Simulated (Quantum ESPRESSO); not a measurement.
# Which axis? Three views of Ba₂CuHgO₄

Ba₂CuHgO₄ in the tetragonal space group P4/mmm; a = 3.931 Å and c = 9.783 Å. This is the relaxed structure, by PBE in Quantum ESPRESSO.

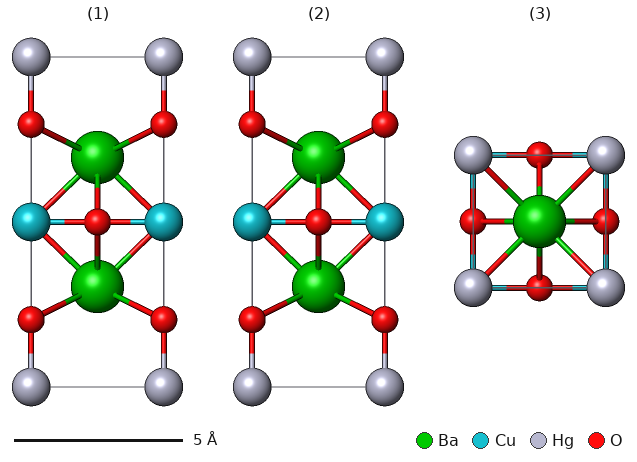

**Which panel looks down c?** Panel (3). Down c the outline of a tetragonal cell is a square, 3.93 Å on a side. The other two show rectangles of 3.93 by 9.78 Å.

Atoms that lie behind one another merge in such a view: the 26 balls drawn show at 13 places down a, 13 places down b and 9 places down c.

The run (Quantum ESPRESSO's pw.x, cell relaxation, PBE, Ba2CuHgO4, 8 atoms, k-mesh 6×6×4, cutoff 612.3 eV) took 4.1 min on 8 MPI ranks of Arm Neoverse V1, shared host.

[This study's Quantum ESPRESSO runs used version 7.5.]
